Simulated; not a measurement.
# Relaxation around Cl on the O site in HfO₂

Cl on the O site in HfO₂, a crystal with space group P2₁/c: charge state +1, in a supercell of 96 atoms. The atoms were relaxed with r²SCAN.

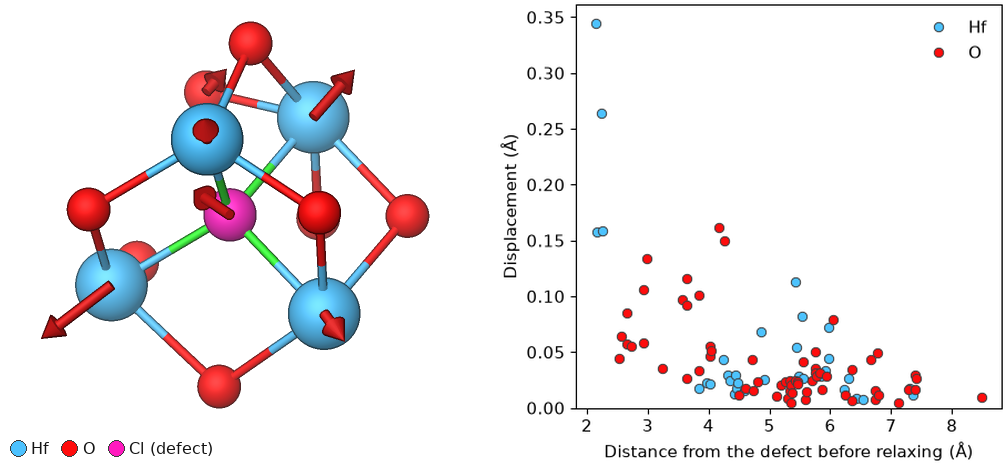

Left: the surroundings of the defect before relaxing, with arrows 4 times as long as the displacements. Right: how far each other atom moves.

The nearest neighbours of the Cl atom are four Hf. Their distance from it grows from 2.20 to 2.47 Å on average. One O from farther out comes as near as that, 2.63 Å away. Cl itself leaves the site's centre by 0.27 Å. The largest displacement of another atom is 0.34 Å; beyond 5.1 Å, half the shortest distance between a defect and its periodic image, no atom moves by more than 0.12 Å.

Run time: 9.7 s on 1 × NVIDIA GB200 (shared by up to 2 runs) with 32 threads of Arm Neoverse V2, shared host (relaxation of atoms, r2SCAN, Hf32ClO63, 96 atoms, charge +1, k-mesh 1×1×1, cutoff 500 eV).
